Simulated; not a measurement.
# Electron–phonon coupling along the phonon dispersion of Ca

Calcium (Ca), cubic, space group Fm3̄m (No. 225), with a = 5.524 Å. Computed with PBE: phonons by linear response on 6 × 6 × 6 wavevectors and couplings interpolated to a 32 × 32 × 32 mesh, at the computed lattice constants. The area of each dot shows the half width of that phonon.

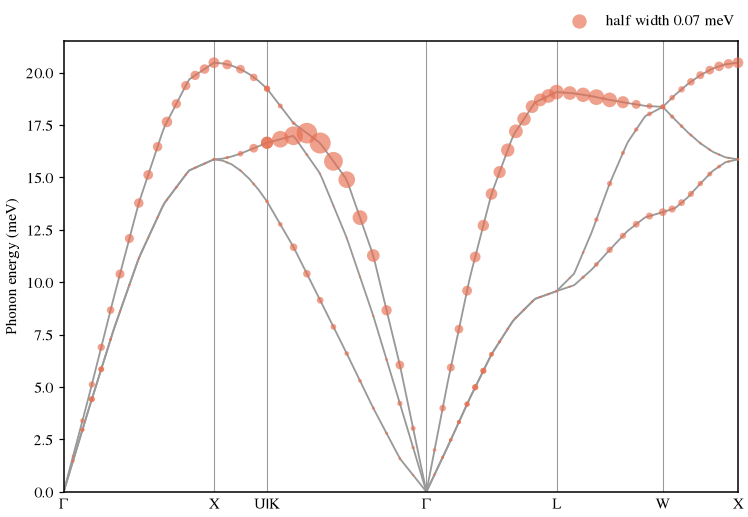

Phonons decay into electron–hole pairs, which gives them a width. The largest half width on these lines is 0.15 meV, for a phonon of 16.6 meV between K and Γ, about 33 % of the way from K. Dots stand at the 64 wavevectors for which widths are at hand; bare stretches of the lines say nothing on damping. Summed over the whole zone the coupling constant is λ = 0.14. Halving the mesh of the coupling within this run changes λ by 7 %, so it is settled no better than that.

The run (DFPT phonons and electron-phonon coupling, PBE, Ca, 1 atom, k-mesh 18×18×18, cutoff 420 eV, q-mesh 6×6×6, dense mesh 32×32×32) took 73 s on 1 × NVIDIA GB200 (shared by up to 2 runs) with 16 threads of Arm Neoverse V2, shared host.
